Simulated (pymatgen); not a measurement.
# Mn₃ZnN: X-ray and neutron lines compared

Mn₃ZnN in the cubic space group Pm3̄m, a = 3.902 Å. Both patterns were computed from this one structure by kinematic theory, for Cu Kα radiation (1.5418 Å) and neutrons of 1.494 Å (nuclear scattering alone). The axis Q = 4π sin θ/λ doesn’t depend on the wavelength, so lines of the same planes stand at the same place.

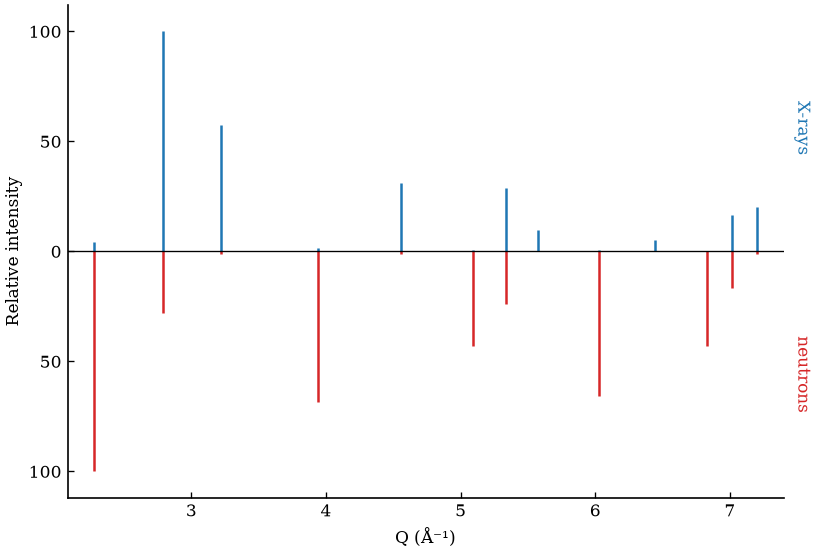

In the range that both cover, (111) (d = 2.253 Å) is the strongest line with X-rays and (110) (d = 2.759 Å) with neutrons. (110) goes from 4 % with X-rays to 100 % with neutrons. (111) goes from 100 % with X-rays to 28 % with neutrons. X-rays scatter from electrons, so Zn with 30 of them outweighs N with 7, and the atoms' scattering falls off towards high Q. Neutrons scatter from nuclei, without such a fall-off, and with scattering lengths that have nothing to do with the number of electrons: 5.7 fm for Zn, −3.7 fm for Mn and 9.4 fm for N. The negative sign of Mn means a phase opposite to that of the other nuclei. The X-ray pattern was computed with B factors of 0.4 to 0.5 Å², the neutron pattern with B factors of 0.3 to 0.6 Å². Both patterns are scaled to their strongest line in the range shown; lines under about 1 % are missing.

What the underlying runs cost (pymatgen, Mn3ZnN), all on 1 thread of Arm Neoverse V1, shared host:

| run | wall time |
| --- | --- |
| X-ray powder pattern | 1.6 s |
| neutron powder pattern | 1.4 s |
